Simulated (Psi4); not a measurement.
**CH3Cl (chloromethane): TPSSh/def2-TZVPP**

What is the energy change on altering one bond length of CH3Cl (chloromethane) at TPSSh/def2-TZVPP? 

Program for the calculation: Psi4 1.11.

3 further runs of the same task are left out: 3 set aside as unsound or not needed.

**Experimental background.**

From NIST CCCBDB, for the gas: dipole moment 1.87 D.

The runs below are set against these values where they give the same quantity.

### Step 1. The structure to begin with

The species is CH3Cl (5 atoms), meant as a singlet with charge 0. As SMILES, `CCl`. Geometry: relaxed at PBE0-D4/def2-TZVP.

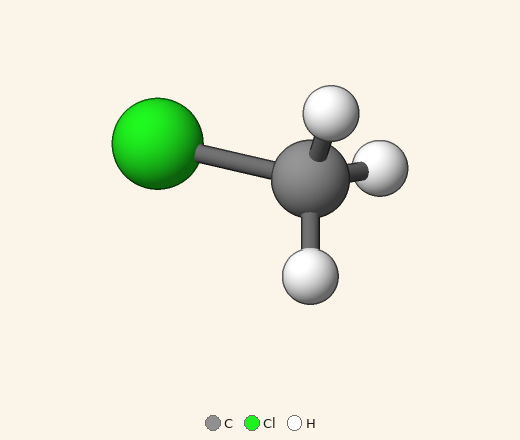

The structure, seen from a chosen angle (carbon grey, chlorine green, hydrogen white).

### Step 2. The energy at TPSSh/def2-TZVPP

calc.py reads:

```python
import psi4

psi4.set_memory('1600 MB')
psi4.set_num_threads(1)
psi4.core.set_output_file('psi4.out', False)

molecule = psi4.geometry("""
0 1
C     -0.120900     0.010000     0.051300
Cl     1.469400    -0.290800    -0.672500
H     -0.284800    -0.715400     0.844700
H     -0.880000    -0.097100    -0.720100
H     -0.133800     1.019700     0.455100
units angstrom
symmetry c1
""")

psi4.set_options({
    'basis': 'def2-TZVPP',
    'puream': True,
    'e_convergence': 1e-09,
    'd_convergence': 1e-08,
    'scf_type': 'pk',
    'dft_radial_points': 99,
    'dft_spherical_points': 590,
})

energy_value, wavefunction = psi4.energy("tpssh", return_wfn=True)
psi4.oeprop(wavefunction, "WIBERG_LOWDIN_INDICES", "DIPOLE", "MAYER_INDICES", title="TPSSH")
print('E =', round(energy_value, 9))
```

Command:

```console
$ python calc.py
```

psi4.out:

```text
[...]
  Running in c1 symmetry.
[...]
  Nuclear repulsion =   51.538287153676670
[...]
  Multiplicity = 1
[...]
  Nalpha       = 13
  Nbeta        = 13
[...]
    Number of basis functions: 115
[...]
   @RKS iter   1:  -499.97454373284097   -1.52380e-01   5.55810e-03 DIIS/ADIIS
[...]
   @RKS iter  10:  -500.16014796056800   -1.13687e-13   3.23359e-09 DIIS
[...]
    Orbital Energies [Eh]
    ---------------------
    Doubly Occupied:
       1A   -101.362478     2A    -10.168804     3A     -9.364373
       4A     -7.112661     5A     -7.102839     6A     -7.102839
       7A     -0.830172     8A     -0.659253     9A     -0.435747
      10A     -0.435723    11A     -0.399623    12A     -0.282220
      13A     -0.282215
[...]
  @RKS Final Energy:  -500.16014796056800
   => Energetics <=
    Nuclear Repulsion Energy =             51.5382871536766700
    One-Electron Energy =                -790.8872577937122514
    Two-Electron Energy =                 270.6360755431482517
    DFT Exchange-Correlation Energy =     -31.4472528636806992
    Empirical Dispersion Energy =           0.0000000000000000
    VV10 Nonlocal Energy =                  0.0000000000000000
    Total Energy =                       -500.1601479605679970
[...]
 Multipole Moments:
 ------------------------------------------------------------------------------------
     Multipole            Electronic (a.u.)      Nuclear  (a.u.)        Total (a.u.)
 ------------------------------------------------------------------------------------
 L = 1.  Multiply by 2.5417464519 to convert [e a0] to [Debye]
 Dipole X            :          3.7362690           -4.4075765           -0.6713075
 Dipole Y            :         -0.7068488            0.8338383            0.1269895
 Dipole Z            :         -1.7003642            2.0058950            0.3055308
 Magnitude           :                                                    0.7484178
[...]
```

Standard output:

```text
E = -500.160147961
```

Wall time 38 s (1 thread of Intel Xeon 6975P-C (Granite Rapids), shared host); peak memory 0.69 GiB.

### Step 3. The distorted shape: energy and forces at TPSSh/def2-TZVPP

input.json reads:

```json
{
 "schema_name": "qcschema_input",
 "schema_version": 1,
 "molecule": {
  "schema_name": "qcschema_molecule",
  "schema_version": 2,
  "symbols": ["C", "Cl", "H", "H", "H"],
  "geometry": [-0.07359916, 0.70432927, -0.65274164, 2.93163229, 0.13589965, -2.02052541, -0.538194, -1.35191007, 1.59625166, -1.50809026, 0.5019396, -2.11047637, -0.09797663, 2.61238574, 0.11032977],
  "molecular_charge": 0,
  "molecular_multiplicity": 1,
  "fix_symmetry": "c1",
  "fix_com": true,
  "fix_orientation": true
 },
 "driver": "gradient",
 "model": {
  "method": "tpssh",
  "basis": "def2-TZVPP"
 },
 "keywords": {
  "puream": true,
  "e_convergence": 1e-09,
  "d_convergence": 1e-08,
  "scf_type": "pk",
  "dft_radial_points": 99,
  "dft_spherical_points": 590
 }
}
```

Command:

```console
$ psi4 --qcschema input.json -n 1 --memory 1600MB
```

stdout:

```text
[...]
  Running in c1 symmetry.
[...]
  Nuclear repulsion =   49.878094376736279
[...]
  Multiplicity = 1
[...]
  Nalpha       = 13
  Nbeta        = 13
[...]
    Number of basis functions: 115
[...]
   @RKS iter   1:  -499.88860911322109   -1.93611e-01   5.44341e-03 DIIS/ADIIS
[...]
   @RKS iter  11:  -500.08554995451357   -6.65068e-12   9.63638e-09 DIIS
[...]
    Orbital Energies [Eh]
    ---------------------
    Doubly Occupied:
       1A   -101.372921     2A    -10.208385     3A     -9.374355
       4A     -7.122654     5A     -7.113107     6A     -7.112640
       7A     -0.833460     8A     -0.645089     9A     -0.442364
      10A     -0.411203    11A     -0.370338    12A     -0.289235
      13A     -0.275897
[...]
  @RKS Final Energy:  -500.08554995451357
   => Energetics <=
    Nuclear Repulsion Energy =             49.8780943767362785
    One-Electron Energy =                -787.4371412290076933
    Two-Electron Energy =                 268.7952549813572318
    DFT Exchange-Correlation Energy =     -31.3217580835993665
    Empirical Dispersion Energy =           0.0000000000000000
    VV10 Nonlocal Energy =                  0.0000000000000000
    Total Energy =                       -500.0855499545135672
[...]
 Multipole Moments:
 ------------------------------------------------------------------------------------
     Multipole            Electronic (a.u.)      Nuclear  (a.u.)        Total (a.u.)
 ------------------------------------------------------------------------------------
 L = 1.  Multiply by 2.5417464519 to convert [e a0] to [Debye]
 Dipole X            :        -47.7946328           47.2518931           -0.5427398
 Dipole Y            :         -8.0722163            8.2986849            0.2264686
 Dipole Z            :         38.7986435          -38.6692767            0.1293668
 Magnitude           :                                                    0.6021547
[...]
  -Total Gradient:
     Atom            X                  Y                   Z
    ------   -----------------  -----------------  -----------------
       1        0.005645817870     0.047299712477    -0.048520602247
       2        0.003725144285     0.000361741235    -0.002704364096
       3       -0.010236663166    -0.061057075833     0.064520167141
       4        0.001162719670     0.007802025334    -0.005487817051
       5       -0.000299027052     0.005594084272    -0.007806572196
[...]
```

The result, in JSON:

```text
{
 "driver": "gradient",
 "model": {
  "method": "tpssh",
  "basis": "def2-TZVPP"
 },
 "success": true,
 "return_result": [0.005645817869749687, 0.04729971247739792, -0.04852060224736715, 0.0037251442852144767, 0.0003617412348563831, -0.0027043640961070398, -0.010236663166301618, -0.06105707583300207, 0.06452016714134873, 0.0011627196704966647, 0.00780202533364676, -0.0054878170510749835, -0.00029902705211581383, 0.005594084271741739, -0.007806572196194184],
 "properties": {
  "calcinfo_nbasis": 115,
  "calcinfo_nmo": 115,
  "calcinfo_nalpha": 13,
  "calcinfo_nbeta": 13,
  "calcinfo_natom": 5,
  "nuclear_repulsion_energy": 49.87809437673628,
  "return_energy": -500.08554995451357,
  "return_gradient": [0.005645817869749687, 0.04729971247739792, -0.04852060224736715, 0.0037251442852144767, 0.0003617412348563831, -0.0027043640961070398, -0.010236663166301618, -0.06105707583300207, 0.06452016714134873, 0.0011627196704966647, 0.00780202533364676, -0.0054878170510749835, -0.00029902705211581383, 0.005594084271741739, -0.007806572196194184],
  "scf_one_electron_energy": -787.4371412290077,
  "scf_two_electron_energy": 268.79525498135723,
  "scf_xc_energy": -31.321758083599367,
  "scf_dipole_moment": [-0.5427397561021365, 0.2264686178392612, 0.1293667960484015],
  "scf_total_energy": -500.08554995451357,
  "scf_total_gradient": [0.005645817869749687, 0.04729971247739792, -0.04852060224736715, 0.0037251442852144767, 0.0003617412348563831, -0.0027043640961070398, -0.010236663166301618, -0.06105707583300207, 0.06452016714134873, 0.0011627196704966647, 0.00780202533364676, -0.0054878170510749835, -0.00029902705211581383, 0.005594084271741739, -0.007806572196194184],
  "scf_iterations": 11
 }
}
```

It took 47 s on 1 thread of Intel Xeon 6975P-C (Granite Rapids), shared host; peak memory 0.68 GiB.

### Step 4. Summary of results

At TPSSh/def2-TZVPP:

```
                                                         quantity          value
                                        first shape: total energy  -500.16015 Eh
                                       first shape: dipole moment         1.90 D
                                         first shape: HOMO energy       -7.68 eV
                                         first shape: LUMO energy        0.40 eV
                                       first shape: HOMO–LUMO gap        8.08 eV
                                    distorted shape: total energy  -500.08555 Eh
                                   distorted shape: dipole moment         1.53 D
                                     distorted shape: HOMO energy       -7.51 eV
                                     distorted shape: LUMO energy       -1.21 eV
                                   distorted shape: HOMO–LUMO gap        6.30 eV
                        distorted shape: largest force on an atom     4.598 eV/Å
energy change with the C1–H3 bond stretched from 1.087 to 1.631 Å       2.030 eV
```

**Reading.** With the C1–H3 bond stretched from 1.087 to 1.631 Å the energy rises by 2.03 eV (196 kJ/mol). The first shape isn't relaxed at this level, so the change isn't measured from a minimum. Experiment gives 1.87 D for the dipole moment (NIST CCCBDB), so the computed value is 0.03 D (1.7 %) too high.
